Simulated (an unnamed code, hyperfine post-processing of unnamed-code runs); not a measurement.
# Reading the 7Li spectrum of LiFeSiO4

Calculated values: DFT, PBEsol+U, plane-wave PAW, default files (PAW set soft_2), collinear spin, scalar-relativistic (unnamed code), contact and point-dipole shifts scaled to 340 K with Θ = 0 K (a pure Curie law); spin-only moments, above the ordering temperature.

```cif
data_structure
_symmetry_space_group_name_H-M 'P 1'
_symmetry_Int_Tables_number 1
_cell_length_a 5.4132
_cell_length_b 5.4132
_cell_length_c 12.1174
_cell_angle_alpha 90.000
_cell_angle_beta 90.000
_cell_angle_gamma 120.000
_cell_volume 307.50
loop_
_atom_site_label
_atom_site_type_symbol
_atom_site_fract_x
_atom_site_fract_y
_atom_site_fract_z
_atom_site_occupancy
Fe1 Fe 0.50000 0.00000 0.00000 1
Fe2 Fe 0.50000 0.50000 0.66667 1
Fe3 Fe 0.00000 0.50000 0.33333 1
Si4 Si 0.50000 0.00000 0.50000 1
Si5 Si 0.50000 0.50000 0.16667 1
Si6 Si 0.00000 0.50000 0.83333 1
O7 O 0.81372 0.21108 0.90716 1
O8 O 0.78892 0.18628 0.42617 1
O9 O 0.81372 0.60264 0.75950 1
O10 O 0.78892 0.60264 0.24050 1
O11 O 0.39736 0.18628 0.57383 1
O12 O 0.39736 0.21108 0.09284 1
O13 O 0.60264 0.78892 0.09284 1
O14 O 0.60264 0.81372 0.57383 1
O15 O 0.21108 0.39736 0.24050 1
O16 O 0.18628 0.39736 0.75950 1
O17 O 0.21108 0.81372 0.42617 1
O18 O 0.18628 0.78892 0.90716 1
Li19 Li 0.00000 0.00000 0.16667 1
Li20 Li 0.00000 0.00000 0.83333 1
Li21 Li 0.00000 0.00000 0.50000 1
```

7Li MAS at 9.4 T (155.6 MHz), 30 kHz, 340 K; contact and dipolar shift alone, no orbital or quadrupolar part; lines under 1.5 % of the strongest are left out. NMR lines, with heights relative to the strongest:

```
position (ppm)  intensity
        -363.8        3.0
        -170.9         12
          21.9         37
         214.8         62
         407.6         88
         600.5         79
         793.3        100
         986.2         64
        1179.1         35
        1371.9         10
        1564.8        2.5
```

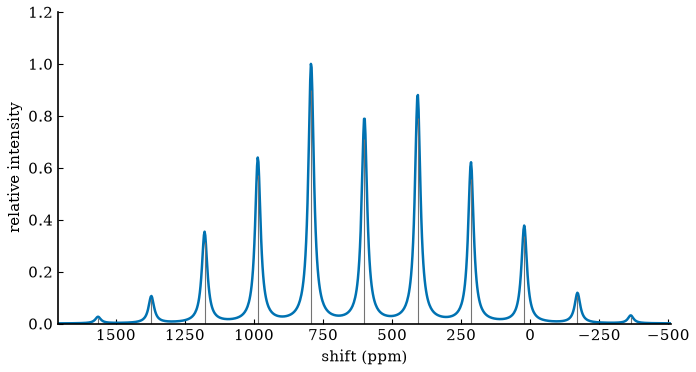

The NMR spectrum, broadened with Lorentzians of width 24 ppm; bars mark the lines.

**Question.** Which lines are isotropic ones rather than spinning sidebands, and which Li atoms give them?

Sidebands are spaced by 193 ppm (the spinning rate over the resonance of 155.6 MHz). An isotropic line need not be the tallest: it is the area-weighted centre of its own family of sidebands, and the one that stays put when the rate is changed. Isotropic shifts: 600 ppm for atom 19 and the 2 atoms equivalent to it (4 Fe through links of 118° (4)), reduced anisotropy -742 ppm.

Measured cost: 27 s on 4 threads of Arm Neoverse V2, shared host (unnamed code, SCF and fields at the nuclei, PBEsol+U, spin-polarised, LiFeSiO4, 21 atoms, k-mesh 5×5×2, cutoff 420 eV).

[Logs are printed without paths, hosts, clocks, repeated set-up lines and the standing remarks that a program may print on its own settings, such as how far it seeks lower states.]

[Hosts, paths, dates, database ids (printed as entryN), source tags and the programs' standing remarks are cut or masked in the printed files.]
